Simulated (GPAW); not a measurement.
# Cu L₃ ELNES/XANES of CuTe (Immm) from DFT

Aim: the near-edge shape at the Cu L₃ edge of CuTe (Immm), and what the core hole does to it.

Program: GPAW 26.7.0. Level of theory: X-ray absorption from dipole matrix elements to empty bands, plane-wave PAW LDA. Results are calculated unless marked as measured.

## Step 1: The structure

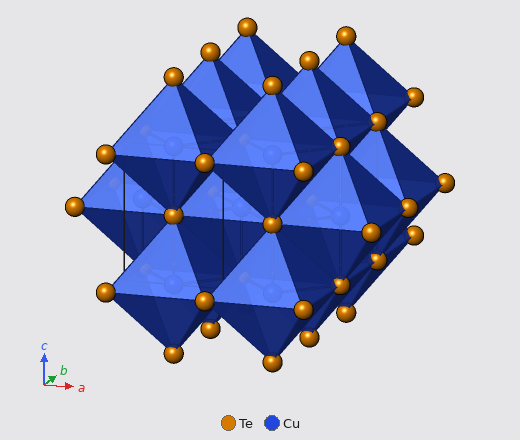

The cell as given, slightly off an axis (tellurium orange, copper blue). 2×2×1 cells are drawn. This picture shows the conventional cell, with its axes. Some periodic images of atoms are drawn too.

## Step 2: Ground state of the crystal

A plain self-consistent run shows whether there is a gap, which decides the set-up of the core-hole run.

Contents of scf.py:

```python
import numpy as np
from ase import Atoms
from ase.parallel import parprint, paropen
from gpaw import GPAW, PW, FermiDirac, Mixer, MixerDif, setup_paths
from gpaw.test import gen
setup_paths.insert(0, '.')
gen('Cu', name='nch2p', xcname='LDA', corehole=(2, 1, 0), write_xml=True)
from gpaw.mpi import world
world.barrier()

atoms = Atoms('TeCu',
    cell=[[-1.94838, 2.014965, 2.641155],
     [1.94838, -2.014965, 2.641155],
     [1.94838, 2.014965, -2.641155]],
    scaled_positions=[[0.5, 0, 0.5],
     [0, 0.5, 0.5]],
    pbc=True)
atoms.calc = calc = GPAW(legacy_gpaw=True, mode=PW(430), xc='LDA', setups={1: 'nch2p'},
    kpts={'size': (9, 9, 9), 'gamma': True}, occupations=FermiDirac(0.05),
    charge=0, mixer=Mixer(0.1, 5, 50), maxiter=150,
    convergence={'density': 0.0001}, txt='scf.txt')
energy = atoms.get_potential_energy() + calc.get_reference_energy()
ef = calc.get_fermi_level()
out = dict(energy=energy, fermi=ef, forces=atoms.get_forces().tolist())
parprint(f'all-electron energy {energy:.4f} eV, Fermi level {ef:.4f} eV')
ev = np.array([[calc.get_eigenvalues(k, s) for k in range(len(calc.get_ibz_k_points()))] for s in range(calc.get_number_of_spins())])
out['homo'], out['lumo'], out['counts'] = ev[ev < ef].max(), ev[ev > ef].min(), sorted(set((ev < ef).sum((0, 2)).tolist()))
out['filled'] = (ev[:, 0] < ef).sum(1).tolist()
import json
with paropen('out.json', 'w') as f:
    json.dump(out, f)
```

Started as:

```
$ OMP_NUM_THREADS=1 mpirun -n 4 gpaw python scf.py
```

Numbers of over 12 decimals in the logs are rounded to 6 here.

Output:

```text
Input parameters:
  convergence: {density: 0.0001}
  kpts: {gamma: True,
         size: (9, 9, 9)}
  maxiter: 150
  mixer: {backend: pulay,
          beta: 0.1,
          method: separate,
          nmaxold: 5,
          weight: 50}
  mode: {ecut: 430.0,
         name: pw}
  occupations: {fixmagmom: False,
                name: fermi-dirac,
                width: 0.05}
  setups: {1: nch2p}

Initialize ...

[... PAW data sets ...]

Reference energy: -229588.593196  # eV

Spin-paired calculation

[... convergence settings ...]
Symmetries present (total): 8
  [... symmetry matrices ...]

729 k-points: 9 x 9 x 9 Monkhorst-Pack grid
125 k-points in the irreducible part of the Brillouin zone
       k-points in crystal coordinates                weights
   0:     0.00000000    0.00000000    0.00000000          1/729
   1:     0.11111111   -0.11111111   -0.11111111          2/729
   2:     0.11111111   -0.11111111    0.00000000          4/729
   3:     0.11111111   -0.11111111    0.11111111          2/729
   4:     0.11111111    0.00000000   -0.11111111          4/729
   5:     0.11111111    0.00000000    0.00000000          4/729
   6:     0.11111111    0.11111111   -0.11111111          2/729
   7:     0.22222222   -0.22222222   -0.22222222          2/729
   8:     0.22222222   -0.22222222   -0.11111111          4/729
   9:     0.22222222   -0.22222222    0.00000000          4/729
          ...
 124:     0.44444444    0.44444444    0.44444444          8/729

Wave functions: Plane wave expansion
  Cutoff energy: 430.000 eV
  Number of coefficients (min, max): 818, 856
  Pulay-stress correction: 0.000000 eV/Ang^3 (de/decut=0.000000)
  Using FFTW library
  Wavefunction extrapolation:
    Improved wavefunction reuse through dual PAW basis

Occupation numbers: Fermi-Dirac:
  width: 0.0500  # eV

Eigensolver
   Davidson(niter=2)

Densities:
  Coarse grid: 20*20*20 grid
  Fine grid: 40*40*40 grid
  Total Charge: 0.000000

Density mixing:
  Method: separate
  Backend: pulay
  Linear mixing parameter: 0.1
  old densities: 5
  Width of damping distribution: 1.1
  Damping of long wavelength oscillations: 50

[... Hamiltonian set-up ...]
Number of atoms: 2
Number of atomic orbitals: 13
Number of bands in calculation: 13
Number of valence electrons: 17
Bands to converge: occupied

... initialized

Initializing position-dependent things.

Density initialized from atomic densities
Creating initial wave functions:
  13 bands from LCAO basis set

         Te
            Cu

Atomic positions and initial magnetic moments

Positions:
   0 Te     0.000000    2.014965    0.000000    ( 0.0000,  0.0000,  0.0000)
   1 Cu     1.948380    0.000000    0.000000    ( 0.0000,  0.0000,  0.0000)

Unit cell:
           periodic     x           y           z      points  spacing
  1. axis:    yes   -1.948380    2.014965    2.641155    20     0.1602
  2. axis:    yes    1.948380   -2.014965    2.641155    20     0.1568
  3. axis:    yes    1.948380    2.014965   -2.641155    20     0.1401

  Lengths:   3.851229   3.851229   3.851229
  Angles:  119.216287 116.905645  93.403632

Effective grid spacing dv^(1/3) = 0.1731

iter:   1    -9.250040
iter:   2    -8.515134   -1.28  -1.30
iter:   3    -8.365834   -1.24  -1.48
iter:   4    -8.358500   -2.78  -1.63
iter:   5    -8.341973   -2.60  -1.78
iter:   6    -8.346571   -2.57  -2.40
iter:   7    -8.340795c  -3.04  -2.50
iter:   8    -8.340856c  -4.04  -3.22
iter:   9    -8.340813c  -5.87  -3.32
iter:  10    -8.340770c  -5.41  -3.26
iter:  11    -8.340768c  -6.42  -4.06c
iter:  12    -8.340768c  -7.95c -4.35c

Converged after 12 iterations.

Dipole moment: (0.000000, -0.000000, -0.000000) |e|*Ang

Energy contributions relative to reference atoms: (reference = -229588.593196)

Kinetic:         -6.342774
Potential:       +4.195898
External:        +0.000000
XC:              -6.356290
Entropy (-ST):   -0.009840
Local:           +0.167318
SIC:             +0.000000
--------------------------
Free energy:     -8.345688
Extrapolated:    -8.340768

Showing only first 2 kpts
 Kpt  Band  Eigenvalues  Occupancy
  0     6      6.73256    1.99462
  0     7      6.99371    1.33267
  0     8      7.32421    0.00536
  0     9      9.99691    0.00000

  1     6      5.61290    2.00000
  1     7      6.23362    2.00000
  1     8      7.58076    0.00003
  1     9     11.69903    0.00000

Fermi level: 7.02830

No gap
No difference between direct/indirect transitions

Forces in eV/Ang:
  0 Te    0.00000    0.00000    0.00000
  1 Cu    0.00000    0.00000    0.00000
Scalar-relativistic atomic LDA calculation for Cu (Copper, Z=29)
Core hole in 2p state (2p occupation: 6.0)
600 radial gridpoints.
|------------------------------------------------|
|------------------------------------------------|
[... the atom generator's iteration count ...]

Energy contributions:
-------------------------
Kinetic:    +1675.285700
XC:           -64.895881
Potential:  -3262.312180
-------------------------
Total:      -1651.922361

state      eigenvalue         ekin         rmax
-----------------------------------------------
1s^2.0 :  -324.467727   418.664247        0.034
2s^2.0 :   -38.956231    78.634526        0.197
2p^6.0 :   -33.679353    76.825479        0.158
3s^2.0 :    -4.193271    17.288793        0.614
3p^6.0 :    -2.647366    15.189343        0.619
3d^10.0:    -0.195673     9.285239        0.600
4s^1.0 :    -0.178486     1.169252        2.257
4p^0.0 :    -0.028757     0.396770        3.504
-----------------------------------------------
(units: Bohr and Hartree)

Generating PAW setup
Kinetic energy of the core from tauc = 1596.294566
Cutoffs:
rc(s)=2.200
rc(p)=2.200
rc(d)=2.000
rc(vbar)=1.800
rc(comp)=2.000
rc(nct)=2.200

Kinetic energy of the core states: 1581.264061
Charge: 0.0
Core electrons: 18.0
Valence electrons: 11.0
Pseudo-core charge: 0.387458
Shape function alpha=2.500
Pseudo-electron charge 4.216968
state    eigenvalue         norm
--------------------------------
4s(1) :    -0.178486     1.057125
*s    :     0.821514
4p(0) :    -0.028757     1.001617
*p    :     0.971243
3d(10):    -0.195673     0.277238
*d    :     0.804327
--------------------------------

Diagonalizing with gridspacing h=0.050

state   all-electron     PAW
-------------------------------
4s:      -0.178486    -0.178572
4p:      -0.028757    -0.028678
3d:      -0.195673    -0.196155
*f:                    0.071609
-------------------------------
all-electron energy -229596.9340 eV, Fermi level 7.0283 eV
```

Run time: 12 s. Hardware: 4 MPI ranks of Intel Xeon Platinum 8559C (Emerald Rapids), shared host; peak memory 0.18 GiB.

The mesh shows no gap, so the system is treated as a metal and the core electron is put at the Fermi level (neutral cell).

## Step 3: Spectrum without a core hole, Cu atom 2

Without a hole the spectrum is the empty density of states of the right symmetry on the absorber, weighted by matrix elements. It needs only the small cell and serves as the baseline. The data set with a hole of occupation 0 only carries the core orbital.

The absorber has 2 Te at 2.64 Å and 4 Te at 2.80 Å (distorted octahedral, site symmetry mmm).

Contents of xas.py:

```python
import numpy as np
from ase import Atoms
from ase.parallel import parprint, paropen
from gpaw import GPAW, PW, FermiDirac, Mixer, MixerDif, setup_paths
from gpaw.test import gen
setup_paths.insert(0, '.')
gen('Cu', name='nch2p', xcname='LDA', corehole=(2, 1, 0), write_xml=True)
from gpaw.mpi import world
world.barrier()

atoms = Atoms('TeCu',
    cell=[[-1.94838, 2.014965, 2.641155],
     [1.94838, -2.014965, 2.641155],
     [1.94838, 2.014965, -2.641155]],
    scaled_positions=[[0.5, 0, 0.5],
     [0, 0.5, 0.5]],
    pbc=True)
atoms.calc = calc = GPAW(legacy_gpaw=True, mode=PW(430), xc='LDA', setups={1: 'nch2p'},
    kpts={'size': (12, 12, 12), 'gamma': True}, occupations=FermiDirac(0.1),
    charge=0, mixer=Mixer(0.1, 5, 50), maxiter=150,
    convergence={'density': 0.0001}, txt='scf.txt')
energy = atoms.get_potential_energy() + calc.get_reference_energy()
ef = calc.get_fermi_level()
out = dict(energy=energy, fermi=ef, forces=atoms.get_forces().tolist())
parprint(f'all-electron energy {energy:.4f} eV, Fermi level {ef:.4f} eV')
ev = np.array([[calc.get_eigenvalues(k, s) for k in range(len(calc.get_ibz_k_points()))] for s in range(calc.get_number_of_spins())])
out['homo'], out['lumo'], out['counts'] = ev[ev < ef].max(), ev[ev > ef].min(), sorted(set((ev < ef).sum((0, 2)).tolist()))
out['filled'] = (ev[:, 0] < ef).sum(1).tolist()

from ase.units import Ha
from gpaw.xas import dipole_matrix_elements
nb = int(calc.get_number_of_electrons() / 2) + 28
top = nb
nscf = calc.fixed_density(kpts={'size': (7, 7, 7), 'gamma': True},
    convergence={'eigenstates': 1.0}, txt='nscf.txt')
nscf.diagonalize_full_hamiltonian(nbands=nb)
cell = atoms.cell.array
ops = [cell.T @ U.T @ np.linalg.inv(cell.T) for U in nscf.wfs.kd.symmetry.op_scc]
E = np.arange(-25, 34, 0.1)
fwhm = np.interp(E, [4, 25], [0.9, 3.5])
Y, X, zero, highest = 0, 0, 1e9, 1e9
for spin in range(nscf.get_number_of_spins()):
    wfs = nscf.wfs
    A = dipole_matrix_elements(wfs.setups[1])
    eps = np.zeros((wfs.kd.nibzkpts, nb))
    d = np.zeros((3, A.shape[1], wfs.kd.nibzkpts, nb), complex)
    for kpt in wfs.kpt_u:
        if kpt.s == spin and 1 in kpt.P_ani:
            eps[kpt.k] = kpt.eps_n * Ha
            d[:, :, kpt.k] = (kpt.weight * wfs.nspins / 2) ** 0.5 * np.inner(A, kpt.P_ani[1])
    world.sum(eps)
    world.sum(d)
    T = np.einsum('amkn,bmkn->abkn', d, d.conj()).real
    T = sum(np.einsum('ai,ijkn,bj->abkn', R, T, R) for R in ops) / len(ops)
    empty = eps > ef
    zero, highest = min(zero, eps[empty].min()), min(highest, eps[:, top - 1].min())
    lines = [(eps, T, empty)] if spin == 0 else lines + [(eps, T, empty)]
for eps, T, empty in lines:
    f = np.einsum('aakn->akn', T).reshape(3, -1)
    x = eps.ravel() - zero
    w = np.interp(x, E, fwhm) / 2.35482
    g = np.exp(-0.5 * ((E[:, None] - x) / w) ** 2) / (w * (2 * np.pi) ** 0.5)
    Y = Y + (f * empty.ravel()) @ g.T
    X = X + (f * ~empty.ravel()) @ g.T
out.update(E=E.round(2).tolist(), xas=Y.tolist(), xes=X.tolist(), zero=zero, valid=highest - zero, nk=len(eps), nb=nb)
for i in range(0, len(E), 10):
    parprint(f'{E[i]:7.2f}', *(f'{v:10.3e}' for v in Y[:, i]))
import json
with paropen('out.json', 'w') as f:
    json.dump(out, f)
```

Started as:

```
$ OMP_NUM_THREADS=1 mpirun -n 4 gpaw python xas.py
```

Output:

```text
Input parameters:
  convergence: {density: 0.0001}
  kpts: {gamma: True,
         size: (12, 12, 12)}
  maxiter: 150
  mixer: {backend: pulay,
          beta: 0.1,
          method: separate,
          nmaxold: 5,
          weight: 50}
  mode: {ecut: 430.0,
         name: pw}
  occupations: {fixmagmom: False,
                name: fermi-dirac,
                width: 0.1}
  setups: {1: nch2p}

Initialize ...

[...]
*d    :     0.804327
--------------------------------

Diagonalizing with gridspacing h=0.050

state   all-electron     PAW
-------------------------------
4s:      -0.178486    -0.178572
4p:      -0.028757    -0.028678
3d:      -0.195673    -0.196155
*f:                    0.071609
-------------------------------
all-electron energy -229596.9431 eV, Fermi level 6.9822 eV
[...]
32.00  6.821e-05  6.848e-05  7.000e-05
  33.00  6.253e-05  6.387e-05  6.424e-05
[key lines of the parts left out:]
Converged after 13 iterations.
Dipole moment: (-0.000000, -0.000000, 0.000000) |e|*Ang
Free energy:     -8.366533
Fermi level: 6.98217
```

It took 37 s on 4 MPI ranks; peak memory 0.29 GiB; 2.4 min of CPU time.

The Cu L₃ spectrum, Cu atom 2, no core hole (energy from the lowest empty level; intensity scaled to a mean of 1 over the first 20 eV; polarised curves are means over the symmetry-equivalent atoms):

| E (eV) | isotropic | ε ∥ x | ε ∥ y | ε ∥ z |
| --- | --- | --- | --- | --- |
| -2.0 | 0.00 | 0.00 | 0.00 | 0.00 |
| -0.5 | 0.41 | 0.40 | 0.36 | 0.49 |
| 1.0 | 2.17 | 1.99 | 2.06 | 2.46 |
| 2.5 | 0.34 | 0.34 | 0.36 | 0.32 |
| 4.0 | 0.63 | 0.60 | 0.65 | 0.63 |
| 5.5 | 1.25 | 1.29 | 1.22 | 1.23 |
| 7.0 | 0.91 | 0.89 | 0.91 | 0.93 |
| 8.5 | 1.03 | 1.03 | 1.01 | 1.05 |
| 10.0 | 0.85 | 0.84 | 0.87 | 0.85 |
| 11.5 | 1.02 | 1.04 | 1.04 | 0.97 |
| 13.0 | 1.08 | 1.08 | 1.07 | 1.11 |
| 14.5 | 0.99 | 0.96 | 0.95 | 1.05 |
| 16.0 | 0.91 | 0.90 | 0.92 | 0.90 |
| 17.5 | 0.97 | 0.96 | 0.98 | 0.96 |
| 19.0 | 0.95 | 0.95 | 0.94 | 0.96 |
| 20.5 | 0.98 | 0.98 | 0.96 | 1.01 |
| 22.0 | 1.00 | 0.99 | 1.00 | 1.01 |
| 23.5 | 1.04 | 1.05 | 1.05 | 1.02 |
| 25.0 | 1.07 | 1.09 | 1.08 | 1.04 |
| 26.5 | 1.10 | 1.11 | 1.12 | 1.07 |
| 28.0 | 1.06 | 1.08 | 1.07 | 1.03 |
| 29.5 | 1.05 | 1.08 | 1.05 | 1.03 |
| 31.0 | 1.07 | 1.07 | 1.06 | 1.08 |

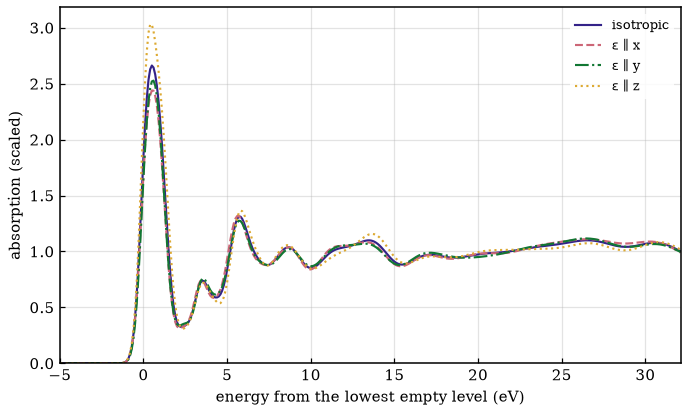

The Cu L₃ edge, Cu atom 2, no core hole: main maxima at 0.5, 5.7 and 26.5 eV.

Main maxima below 30 eV (height): 0.5 eV (2.66), 3.5 eV (0.74), 5.7 eV (1.31), 8.7 eV (1.04), 13.5 eV (1.10) and 26.5 eV (1.10). At an L edge the dipole rule selects empty d (and weakly s) states on the absorber, and the strong line at the onset measures the empty part of its d band.

The same matrix elements for filled bands give the Cu L₃ emission of Cu atom 2 (ground-state approximation; energy from the lowest empty level, largest value 1):

| E (eV) | emission |
| --- | --- |
| -24.0 | 0.00 |
| -22.5 | 0.00 |
| -21.0 | 0.00 |
| -19.5 | 0.00 |
| -18.0 | 0.00 |
| -16.5 | 0.00 |
| -15.0 | 0.00 |
| -13.5 | 0.00 |
| -12.0 | 0.00 |
| -10.5 | 0.00 |
| -9.0 | 0.00 |
| -7.5 | 0.00 |
| -6.0 | 0.01 |
| -4.5 | 0.07 |
| -3.0 | 0.81 |
| -1.5 | 0.15 |
| 0.0 | 0.04 |
| 1.5 | 0.00 |
| 3.0 | 0.00 |

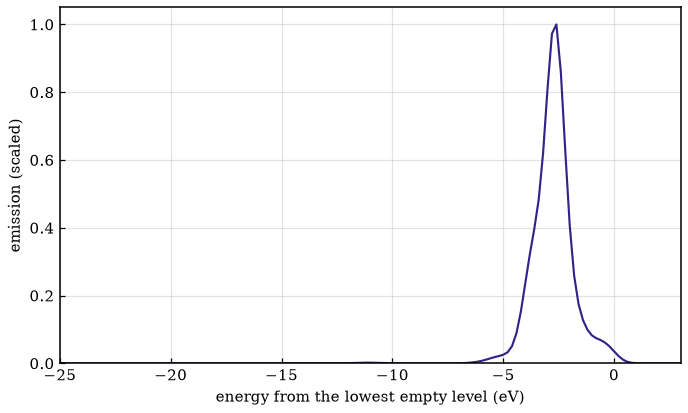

X-ray emission from the filled bands.

Emission maxima: -2.6 eV (1.00).

## Step 4: Supercell without a hole, the energy reference

The photon energy needs a difference of total energies, so the cell and mesh of the coming hole run are first run without a hole.

Edit scf.py of step 2 so:

```diff
@@ -10,11 +10,21 @@
 
-atoms = Atoms('TeCu',
-    cell=[[-1.94838, 2.014965, 2.641155],
-     [1.94838, -2.014965, 2.641155],
-     [1.94838, 2.014965, -2.641155]],
-    scaled_positions=[[0.5, 0, 0.5],
-     [0, 0.5, 0.5]],
+atoms = Atoms('Te6Cu6',
+    cell=[[0, 4.02993, -5.28231],
+     [0, 4.02993, 5.28231],
+     [5.84514, -2.014965, -2.641155]],
+    scaled_positions=[[0.25, 0.25, 0],
+     [0.75, 0.41666667, 0.33333333],
+     [0.25, 0.58333333, 0.66666667],
+     [0.75, 0.75, 0],
+     [0.25, 0.91666667, 0.33333333],
+     [0.75, 0.08333333, 0.66666667],
+     [0, 0.16666667, 0.33333333],
+     [0.5, 0.33333333, 0.66666667],
+     [0, 0.5, 0],
+     [0.5, 0.66666667, 0.33333333],
+     [0, 0.83333333, 0.66666667],
+     [0.5, 0, 0]],
     pbc=True)
-atoms.calc = calc = GPAW(legacy_gpaw=True, mode=PW(430), xc='LDA', setups={1: 'nch2p'},
-    kpts={'size': (9, 9, 9), 'gamma': True}, occupations=FermiDirac(0.05),
+atoms.calc = calc = GPAW(legacy_gpaw=True, mode=PW(430), xc='LDA', setups={6: 'nch2p'},
+    kpts={'size': (3, 3, 3), 'gamma': True}, occupations=FermiDirac(0.1),
     charge=0, mixer=Mixer(0.1, 5, 50), maxiter=150,
```

Started as:

```
$ OMP_NUM_THREADS=1 mpirun -n 4 gpaw python scf.py
```

Output:

```text
Input parameters:
  convergence: {density: 0.0001}
  kpts: {gamma: True,
         size: (3, 3, 3)}
  maxiter: 150
  mixer: {backend: pulay,
          beta: 0.1,
          method: separate,
          nmaxold: 5,
          weight: 50}
  mode: {ecut: 430.0,
         name: pw}
  occupations: {fixmagmom: False,
                name: fermi-dirac,
                width: 0.1}
  setups: {6: nch2p}

Initialize ...

[...]
<dir> UserWarning: Initial realspace grid (32,32,35) inconsistent with symmetries.
  warnings.warn(
<dir> UserWarning: Using symmetrized grid: (32,35,35).

  warnings.warn('Using symmetrized grid: ({},{},{}).\n'.format(*N_c))
<dir> UserWarning: Initial realspace grid (32,32,35) inconsistent with symmetries.
  warnings.warn(
<dir> UserWarning: Using symmetrized grid: (32,35,35).

  warnings.warn('Using symmetrized grid: ({},{},{}).\n'.format(*N_c))
all-electron energy -1377581.6543 eV, Fermi level 7.0841 eV
[key lines of the parts left out:]
Converged after 17 iterations.
Dipole moment: (-0.000000, 0.000000, 0.000000) |e|*Ang
Free energy:    -50.206450
Fermi level: 7.08407
```

Wall time 36 s (4 MPI ranks); peak memory 0.25 GiB; 2.4 min of CPU time.

Reference energy: -1377581.654 eV with the cores included.

(Continued in part 2 of 3.)

[Banner, clock and machine lines of the logs are left out without a mark of their own.]

[Logs are printed without paths, hosts, clocks, repeated set-up lines and the standing remarks that a program may print on its own settings, such as how far it seeks lower states.]

[Hosts, paths, dates, database ids (printed as entryN), source tags and the programs' standing remarks are cut or masked in the printed files.]

[Lists of maxima count a maximum above −3 eV only where it reaches 4 % of the highest in the window and stands out from its surroundings by 2 % of it (1.5 % where it reaches 55 %); shoulders and weaker maxima are passed over, and of the rest the first, up to two pre-edge ones and the few strongest are named.]
